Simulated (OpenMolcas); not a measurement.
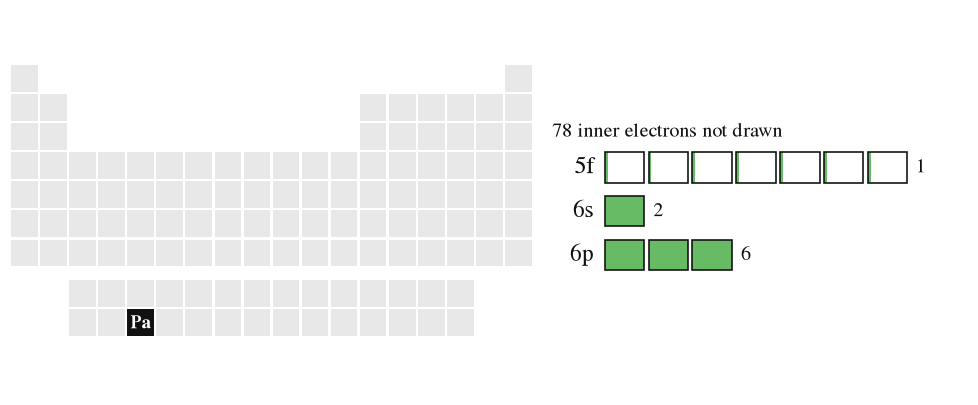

Figure 1. Left, the place of protactinium in the periodic table; right, the outer shells of the leading configuration of the lowest level: a box for each of the 2l + 1 orbitals, shaded by the share of the shell that is filled, with the electron count at the right.

# Pa⁴⁺: multiconfigurational calculation

Pa⁴⁺, among 12 point charges of −2 e at 2.78 Å, cuboctahedron (Oh), whose field is part of the energies. Computed at this level: state-averaged SS-CASPT2, IPEA shift 0.25, imaginary shift 0.1 hartree, closed shells 6s 6p correlated, active space 1 electron in the shell 5f, basis ANO-RCC-VDZP, DKH2 scalar Hamiltonian, spin-orbit coupling by RASSI with atomic mean-field integrals (OpenMolcas).

Input file:
```
&GATEWAY
Coord
1

Pa 0.0 0.0 0.0
Basis=ANO-RCC-VDZP
Group=XYZ
NoMove
AngMom=0.0 0.0 0.0
AMFI
XField
6 Angstrom 0
1.965757 1.965757 0.000000 -2.000000
1.965757 -1.965757 0.000000 -2.000000
0.000000 1.965757 1.965757 -2.000000
0.000000 1.965757 -1.965757 -2.000000
1.965757 0.000000 1.965757 -2.000000
1.965757 0.000000 -1.965757 -2.000000
&SEWARD
&RASSCF
FileOrb=start.orb
Symmetry=2
Spin=2
nActEl=1 0 0
Inactive=21 22
Ras2=0 7
CIRoot=7 7 1
SDav=7
CIMx=300
Iter=120 100
PrWF=0.3
OrbListing=Nothing
MaxOrb=0
>>> COPY $Project.JobIph JOB001
&RASSI
NrOfJobIphs=1 7
1 2 3 4 5 6 7
IphNames
JOB001
EJob
SpinOrbit
DIPRint=1.0
SOCoupling=1000.0
Subsets=2
Property=9
'ANGMOM' 1 'ANGMOM' 2 'ANGMOM' 3 'MLTPL  1' 1 'MLTPL  1' 2 'MLTPL  1' 3
'AMFI' 1 'AMFI' 2 'AMFI' 3
SOProperty=3
'ANGMOM' 1 'ANGMOM' 2 'ANGMOM' 3
>>> COPY JOB001 $Project.JobIph
&CASPT2
Multistate=7 1 2 3 4 5 6 7
NoMult
Frozen=20 19
IPEA=0.25
Imaginary=0.1
MaxIter=60
WThr=0.0 0.3 0.05
PrWF=0.5
NoMix
```

The file start.orb holds starting orbitals from an earlier step. A driver script formed the levels outside the program, from RASSI's spin-orbit matrix and the CASPT2 energies (for multi-state variants, the effective Hamiltonian), averaged over the components of each term or state. The log and the time are those of the CASPT2 step.

Command:
```bash
OMP_NUM_THREADS=1 MOLCAS_MEM=2252 MOLCAS_PROJECT=a pymolcas a.inp > a.log  # once for each step of the input, in one work folder
```

The program's output (extracts):
```
--- CASPT2 ---
Orbital specifications:
      -----------------------

      Symmetry species                           1   2
                                                ag  au
      Frozen orbitals                           20  19
      Inactive orbitals                          1   3
      Active orbitals                            0   7
      Secondary orbitals                        21  13
      Deleted orbitals                           0   0
      Number of basis functions                 42  42
Type of calculation                        SS-CASPT2
      Fock operator                              state-specific
      IPEA shift                                 0.25
      Real shift                                 0.00
      Imaginary shift                            0.10
      The input orbitals will be transformed to quasi-canonical
Reference energy:      -27193.7026625276
      E2 (Non-variational):      -0.1539852891
      Shift correction:          -0.0001641883
      E2 (Variational):          -0.1541494775
      Total energy:          -27193.8568120051
      Residual norm:              0.0000001113
      Reference weight:           0.95418
      Contributions to the CASPT2 correlation energy
      Active & Virtual Only:          0.0000000001
      One Inactive Excited:          -0.0336109980
      Two Inactive Excited:          -0.1203742912
Reference energy:      -27193.7026625275
      E2 (Non-variational):      -0.1540840542
      Shift correction:          -0.0001649342
      E2 (Variational):          -0.1542489884
      Total energy:          -27193.8569115160
      Residual norm:              0.0000001132
      Reference weight:           0.95410
      Contributions to the CASPT2 correlation energy
      Active & Virtual Only:          0.0000000001
      One Inactive Excited:          -0.0337102799
      Two Inactive Excited:          -0.1203737744
::    CASPT2 Root  1     Total energy: -27193.85681201
::    CASPT2 Root  2     Total energy: -27193.85691152
::    CASPT2 Root  3     Total energy: -27193.85667318
::    CASPT2 Root  4     Total energy: -27193.85176462
::    CASPT2 Root  5     Total energy: -27193.85251500
::    CASPT2 Root  6     Total energy: -27193.85261496
::    CASPT2 Root  7     Total energy: -27193.85235354
```

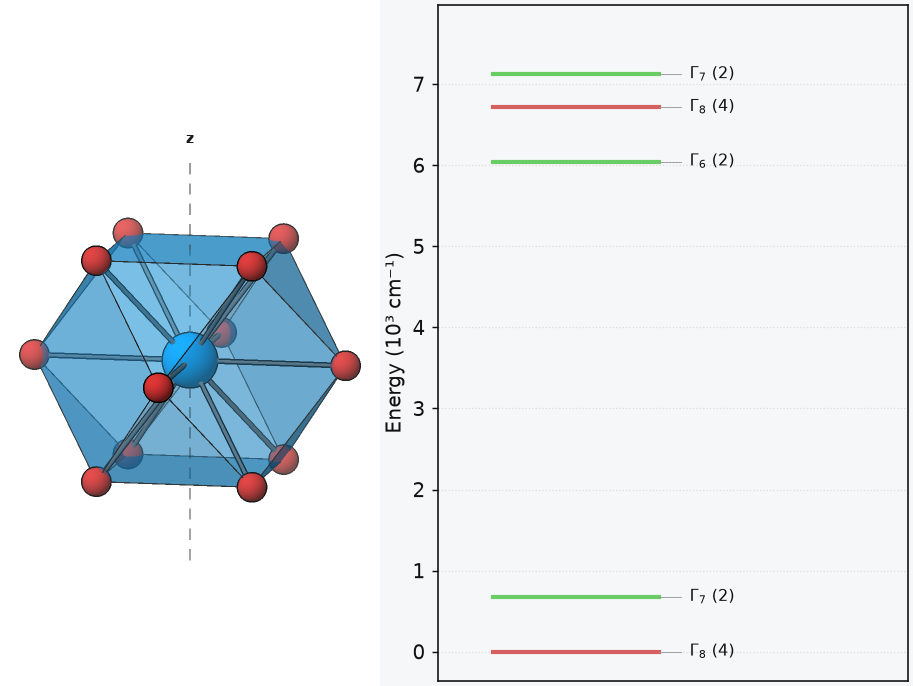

Figure 2. Pa⁴⁺ (5f) among 12 point charges of −2 e at 2.78 Å, arranged as: cuboctahedron (Oh), with its levels. Labels give the representation in O, Td, D4 or D3 as the site allows (double group for half-integer spin) where it could be assigned and, in brackets, the degeneracy; spin-free states, where drawn, share the zero of the spin-orbit levels. The ground level is Γ₈, 4-fold degenerate, 100 % from states of spin multiplicity 2, effective J = 2.50, with |mJ| = 1/2 the largest share (50 %). The next level lies at 675 cm⁻¹ (Γ₇). The lowest J multiplet spreads over 675 cm⁻¹.

Results in brief:

```tsv
quantity	value
outcome	converged
energy of the lowest spin-free term	−27193.85680 hartree
energy of the lowest spin-orbit level	−27193.87199 hartree
CASPT2 correlation energy	−0.1541 hartree
largest spread among components of a term	57.4 cm⁻¹
lowest reference weight	0.954
hardware	1 CPU thread, shared host
wall time	4 s
```

Remarks:

The components of ²T2, which symmetry makes degenerate, are split by 57 cm⁻¹ in CASPT2, and those of 1 more by over 50 cm⁻¹. This is an artefact; the levels of such states rest on averages and are uncertain by about as much. To bear in mind: point charges have no covalency.
